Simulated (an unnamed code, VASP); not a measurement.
# NaCl in two plane-wave programs, part 2 of 2

One calculation is typed for both programs; each brings its own data sets and cutoff. How far apart do they land?  The cell comes out of the VASP series on this material, whose earlier steps may have relaxed, scaled or displaced it; both programs get it as it stands.

VASP 6.6.1 and the unnamed code.

So far. Step 3 (VASP: single point, PBEsol): The run ends at a pressure of -1.40 GPa. Step 5 (VASP: single point, PBEsol, spin-orbit coupling): The run ends at a pressure of -1.40 GPa.

**6. The unnamed code: single point, PBEsol, spin-orbit coupling**

Level of this step: the unnamed code beside VASP: Kohn-Sham DFT, plane waves, PBEsol, spin-orbit coupling (unnamed code).

The same cell, functional, mesh and smearing now go to the unnamed code, which takes its cutoff from its data sets.

The cell comes out of the VASP series on this material, whose earlier steps may have relaxed, scaled or displaced it; both programs get it as it stands.

input.yaml reads:

```yaml
crystal:
  lattice:
    - [3.50219, 0.0, 0.0]
    - [0.0, 3.50219, 0.0]
    - [0.0, 0.0, 3.50219]
  atoms:
    - { symbol: Na, position: [0.0, 0.0, 0.0] }
    - { symbol: Cl, position: [0.5, 0.5, 0.5] }
hamiltonian:
  xc: pbesol
  pseudopotentials: { kind: paw_fr }
magnetization:
  noncollinear: true
  spin_orbit: true
kpoints:
  mp_grid: { grid: [8, 8, 8] }
scf:
  occupations: { method: gaussian, width: 0.02 }
  n_extra_bands: 8
output:
  forces: true
  stress: true
  eigenvalues: true
```

Command:

```bash
$ dft run input.yaml --threads 2 --pin off --max-ram 4608MiB --backend cpu --events-out ev --progress --plain --runs-dir out
```

Numbers of over 12 decimals in the logs are rounded to 6 here.

The log of the run:

```text
[...]
non-collinear run that drives no moment, with spin-orbit: no starting moment large enough to seed its density (crystal.atoms[].spin), no starting occupations that ask for one, no magnetisation constraint and no magnetic field, so the semilocal B_xc is pinned to zero
Crystal: 2 atoms, lattice volume = 42.956 Å³
[...]
k-point 0: bands = [... 12 lower, 1.8279, 1.8279, 1.8279, 1.8279, 6.1255, 6.1255, 10.6326, 10.6326, ... 4 higher]
  k-point 1: bands = [... 12 lower, 1.7829, 1.7829, 1.8615, 1.8615, 6.5793, 6.5793, 10.8022, 10.8022, ... 4 higher]
  k-point 2: bands = [... 12 lower, 1.8605, 1.8605, 1.9449, 1.9449, 7.4838, 7.4838, 11.2960, 11.2960, ... 4 higher]
  k-point 34: bands = [... 12 lower, 0.4414, 0.4414, 0.4414, 0.4414, 9.2117, 9.2117, 9.2242, 9.2242, ... 4 higher]
[key lines of the parts left out:]
SCF converged after 7 iterations
Magnetization: |M| = 0.0000 μB,  M = (+0.0000, +0.0000, +0.0000) μB
Free energy (F): -2540.039788 eV
Fermi energy:    4.206215 eV
P = ⅓ Tr σ = -1.2238 GPa (-12.238 kbar)
```

Run time: 4.2 s. Hardware: 2 threads of Arm Neoverse N1, shared host; peak memory 0.35 GiB.

The run ends at a pressure of -1.22 GPa.

**7. Differences**

What differs besides the data sets and the points named for the pairs above, as far as they apply: spin-orbit coupling enters by fully relativistic files in the unnamed code and inside the spheres in VASP; the data sets hold 16 valence electrons in the unnamed code (fully relativistic PAW (standard-fr) files) and 14 in VASP. Total energies have different zeros and are not compared.

Compared:

| quantity | unnamed code | VASP | difference |
| --- | --- | --- | --- |
| pressure (GPa) | -1.22 | -1.40 | +0.18 |
| gap on the k mesh (eV) | 3.839 | 3.833 | +0.005 |

**8. VASP: band structure, PBEsol**

Levels along a path test the potential and the projectors away from the mesh points. The cell compared in this pair holds 42.31 Å³, against 42.96 Å³ for the pair before.

INCAR reads:

```
SYSTEM = NaCl
PREC = Accurate
ENCUT = 400
EDIFF = 1E-06
NELM = 100
ISMEAR = 0
SIGMA = 0.02
LREAL = .FALSE.
ALGO = Normal
GGA = PS
NBANDS = 19
LORBIT = 11
LWAVE = .FALSE.
LCHARG = .FALSE.
KPAR = 4
ISIF = 2
```

POSCAR reads:

```
NaCl
1.0
    3.4846790500      0.0000000000      0.0000000000
    0.0000000000      3.4846790500      0.0000000000
    0.0000000000      0.0000000000      3.4846790500
Na Cl
1 1
Direct
    0.0000000000      0.0000000000      0.0000000000
    0.5000000000      0.5000000000      0.5000000000
```

KPOINTS reads:

```
Automatic mesh
0
Gamma
8 8 8
0 0 0
```

KPOINTS_OPT reads:

```
Line mode
16
Line-mode
Reciprocal
  0.00000000   0.00000000   0.00000000 GAMMA
  0.00000000   0.50000000   0.00000000 X

  0.00000000   0.50000000   0.00000000 X
  0.50000000   0.50000000   0.00000000 M

  0.50000000   0.50000000   0.00000000 M
  0.00000000   0.00000000   0.00000000 GAMMA

  0.00000000   0.00000000   0.00000000 GAMMA
  0.50000000   0.50000000   0.50000000 R

  0.50000000   0.50000000   0.50000000 R
  0.00000000   0.50000000   0.00000000 X

  0.50000000   0.50000000   0.00000000 M
  0.50000000   0.50000000   0.50000000 R
```

Potentials, in the order of the species: Na_pv and Cl (PBE family, release 64).

Command:

```bash
$ mpirun -np 4 vasp_std
```

The log of the run:

```text
[... set-up lines as in an earlier step ...]
 entering main loop
       N       E                     dE             d eps       ncg     rms          rms(c)
DAV:   1     0.965887397908E+02    0.96589E+02   -0.55001E+03  1382   0.616E+02
DAV:   2    -0.303931800520E+00   -0.96893E+02   -0.88257E+02  1537   0.210E+02
DAV:   3    -0.686103286831E+01   -0.65571E+01   -0.65072E+01  1658   0.530E+01
DAV:   4    -0.693756803891E+01   -0.76535E-01   -0.76485E-01  1638   0.582E+00
[...]
DAV:   9    -0.672697554928E+01    0.29153E-03   -0.46009E-04  1601   0.114E-01    0.202E-01
DAV:  10    -0.672699044256E+01   -0.14893E-04   -0.13587E-04  1642   0.532E-02    0.168E-02
DAV:  11    -0.672698989336E+01    0.54920E-06   -0.40200E-06  1550   0.121E-02
   1 F= -.67269899E+01 E0= -.67269899E+01  d E =-.826531E-56
 Start KPOINTS_OPT (optional k-point list driver)
k-point batch [1-35\96]
       N       E                     dE             ncg
DAV:   1    -0.189462804376E+04   -0.12715E+05     1350
DAV:   2    -0.527246448550E+04   -0.33778E+04     1480
DAV:   3    -0.552091001395E+04   -0.24845E+03     1602
DAV:   4    -0.552406663690E+04   -0.31566E+01     1626
DAV:   5    -0.552410804276E+04   -0.41406E-01     1590
DAV:   6    -0.552410899352E+04   -0.95077E-03     1661
DAV:   7    -0.552410902054E+04   -0.27020E-04     1601
DAV:   8    -0.552410902125E+04   -0.70961E-06     1322
[...]
k-point batch [71-96\96]
       N       E                     dE             ncg
DAV:   1     0.328717767117E+04   -0.13852E+05     1007
DAV:   2     0.772136605093E+03   -0.25150E+04     1173
DAV:   3     0.602016201866E+03   -0.17012E+03     1236
DAV:   4     0.599998544675E+03   -0.20177E+01     1295
DAV:   5     0.599973209200E+03   -0.25335E-01     1212
DAV:   6     0.599972658490E+03   -0.55071E-03     1269
DAV:   7     0.599972643385E+03   -0.15105E-04     1198
DAV:   8     0.599972643000E+03   -0.38490E-06     1068
```

From OUTCAR (step 8):

```text
  Total       -0.2778682     -0.2778682     -0.2778682     -0.0000000     -0.0000000      0.0000000
  in kB      -10.5211000    -10.5211000    -10.5211000     -0.0000000     -0.0000000      0.0000000
  external PRESSURE =     -10.5211000 kB  Pullay stress =       0.0000000 kB

 POSITION                                       TOTAL-FORCE (eV/Angst)
 -----------------------------------------------------------------------------------
      0.00000      0.00000      0.00000         0.000000      0.000000      0.000000
      1.74234      1.74234      1.74234         0.000000      0.000000      0.000000
 -----------------------------------------------------------------------------------
    total drift:                               -0.000000     -0.000000     -0.000000

  FREE ENERGIE OF THE ION-ELECTRON SYSTEM (eV)
  ---------------------------------------------------
  free  energy   TOTEN  =        -6.7269898934 eV

  energy  without entropy=       -6.7269898934  energy(sigma->0) =       -6.72698989

[... 3 further parts left out ...]
[key lines of the parts left out:]
E-fermi :   0.6952
```

The run ends at a pressure of -1.05 GPa.

**9. The unnamed code: band structure, PBEsol**

The same cell, functional, mesh and smearing now go to the unnamed code, which takes its cutoff from its data sets.

The cell comes out of the VASP series on this material, whose earlier steps may have relaxed, scaled or displaced it; both programs get it as it stands.

input.yaml reads:

```yaml
crystal:
  lattice:
    - [3.48467905, 0.0, 0.0]
    - [0.0, 3.48467905, 0.0]
    - [0.0, 0.0, 3.48467905]
  atoms:
    - { symbol: Na, position: [0.0, 0.0, 0.0] }
    - { symbol: Cl, position: [0.5, 0.5, 0.5] }
hamiltonian:
  xc: pbesol
  pseudopotentials: { kind: paw }
kpoints:
  mp_grid: { grid: [8, 8, 8] }
  band_path:
    path:
      - [0.0, 0.0, 0.0]
      - [0.0, 0.1, 0.0]
      - [0.0, 0.2, 0.0]
      - [0.0, 0.3, 0.0]
      - [0.0, 0.43333, 0.0]
      - [0.0, 0.5, 0.0]
      - [0.1, 0.5, 0.0]
      - [0.2, 0.5, 0.0]
      - [0.33333, 0.5, 0.0]
      - [0.43333, 0.5, 0.0]
      - [0.5, 0.5, 0.0]
      - [0.36667, 0.36667, 0.0]
      - [0.26667, 0.26667, 0.0]
      - [0.16667, 0.16667, 0.0]
      - [0.06667, 0.06667, 0.0]
      - [0.03333, 0.03333, 0.03333]
      - [0.13333, 0.13333, 0.13333]
      - [0.23333, 0.23333, 0.23333]
      - [0.33333, 0.33333, 0.33333]
      - [0.46667, 0.46667, 0.46667]
      - [0.46667, 0.5, 0.46667]
      - [0.36667, 0.5, 0.36667]
      - [0.23333, 0.5, 0.23333]
      - [0.13333, 0.5, 0.13333]
      - [0.03333, 0.5, 0.03333]
      - [0.5, 0.5, 0.03333]
      - [0.5, 0.5, 0.16667]
      - [0.5, 0.5, 0.26667]
      - [0.5, 0.5, 0.36667]
      - [0.5, 0.5, 0.5]
    npoints: 1
scf:
  occupations: { method: gaussian, width: 0.02 }
  n_extra_bands: 7
output:
  forces: true
  stress: true
  eigenvalues: true
```

Command:

```bash
$ dft run input.yaml --threads 2 --pin off --max-ram 4608MiB --backend cpu --events-out ev --progress --plain --runs-dir out
```

The log of the run:

```text
[...]
Crystal: 2 atoms, lattice volume = 42.314 Å³
Basis set: ecut = 420 eV, 799 PW (Γ), exchange–correlation on 48×48×48 points (8 copies of the dense FFT grid, shifted against one another)
Bands: 15, of which v1, the nominal top of the filled ones, is band 8 counted from 1 (7 counted from 0)
Symmetry: 48 space group operations
[...]
k-points: 35 of 512
[...]
k-point 0: bands = [... 4 lower, -11.0019, 1.9069, 1.9069, 1.9069, 6.3069, 10.7486, 10.7486, 17.9621, ... 3 higher]
  k-point 1: bands = [... 4 lower, -10.9502, 1.3907, 1.9410, 1.9410, 6.7654, 10.9195, 11.1027, 16.5811, ... 3 higher]
  k-point 2: bands = [... 4 lower, -10.8206, 0.4204, 2.0256, 2.0256, 7.6735, 11.4172, 11.6610, 15.2742, ... 3 higher]
  k-point 34: bands = [... 4 lower, -10.0560, 0.4942, 0.4942, 0.4942, 9.3515, 9.3515, 9.3515, 14.2205, ... 3 higher]
[key lines of the parts left out:]
SCF converged after 7 iterations
Free energy (F): -2540.013468 eV
Fermi energy:    4.363262 eV
P = ⅓ Tr σ = -0.8691 GPa (-8.691 kbar)
```

Elapsed: 1.9 s, on 2 threads; peak memory 0.26 GiB; 3.2 s of CPU time.

**10. Differences**

Both answers:

| quantity | unnamed code | VASP | difference |
| --- | --- | --- | --- |
| pressure (GPa) | -0.87 | -1.05 | +0.18 |
| gap over the path points (eV) | 3.887 | 3.882 | +0.005 |

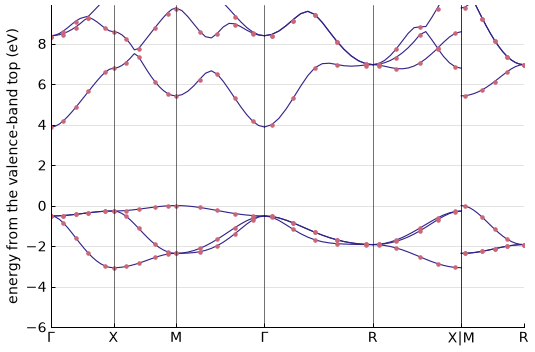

Bands from VASP (lines) and levels from the unnamed code (dots). Dots without a line are higher empty bands that the VASP plot leaves out.

Levels at points of the path, from each program's valence-band top (eV; 3 filled, then empty):

| k (reciprocal lattice) | unnamed code | VASP |
| --- | --- | --- |
| 0.000 0.000 0.000 | -0.51 -0.51 -0.51 3.89 8.33 8.33 | -0.51 -0.51 -0.51 3.88 8.39 8.39 |
| 0.000 0.100 0.000 | -0.86 -0.49 -0.49 4.20 8.44 8.56 | -0.86 -0.49 -0.49 4.19 8.50 8.63 |
| 0.000 0.200 0.000 | -1.61 -0.43 -0.43 4.87 8.76 9.07 | -1.61 -0.43 -0.43 4.87 8.83 9.12 |
| 0.000 0.300 0.000 | -2.35 -0.36 -0.36 5.64 9.27 9.28 | -2.36 -0.36 -0.36 5.64 9.29 9.36 |
| 0.000 0.433 0.000 | -2.98 -0.28 -0.28 6.58 8.76 10.07 | -2.99 -0.28 -0.28 6.59 8.76 10.18 |
| 0.000 0.500 0.000 | -3.06 -0.27 -0.27 6.78 8.59 10.24 | -3.07 -0.27 -0.27 6.79 8.59 10.37 |
| 0.100 0.500 0.000 | -3.01 -0.53 -0.24 7.07 8.25 10.46 | -3.01 -0.53 -0.24 7.08 8.25 10.59 |
| 0.200 0.500 0.000 | -2.85 -1.12 -0.18 7.35 7.74 10.72 | -2.85 -1.12 -0.18 7.36 7.75 10.75 |
| 0.333 0.500 0.000 | -2.56 -1.92 -0.07 6.09 8.77 10.82 | -2.56 -1.92 -0.07 6.11 8.80 10.82 |
| 0.433 0.500 0.000 | -2.40 -2.29 -0.01 5.52 9.47 10.94 | -2.40 -2.29 -0.01 5.54 9.53 10.94 |

Among the levels compared (up to four filled and three empty ones at each point), filled levels agree within 5 meV and empty ones within 131 meV.

**11. Results**

```json
{
  "difference in gap on the k mesh (single point, PBEsol)": "0.0053 eV",
  "difference in gap on the k mesh (single point, PBEsol, spin-orbit coupling)": "0.0053 eV",
  "difference in gap over the path points (band structure, PBEsol)": "0.0052 eV"
}
```

The difference in gap on the k mesh is 0.0053 eV (single point, PBEsol), within the 0.08 eV picked in this series as the mark of a large difference. 2 further runs on this material are not shown. How closely two codes agree says nothing of how well the functional describes the real material.

[Lines on the potential files, build, host, timing and source positions are cut from VASP's logs without a mark.]

[Logs are printed without paths, hosts, clocks, repeated set-up lines and the standing remarks that a program may print on its own settings, such as how far it seeks lower states.]

[Hosts, paths, dates, database ids (printed as entryN), source tags and the programs' standing remarks are cut or masked in the printed files.]
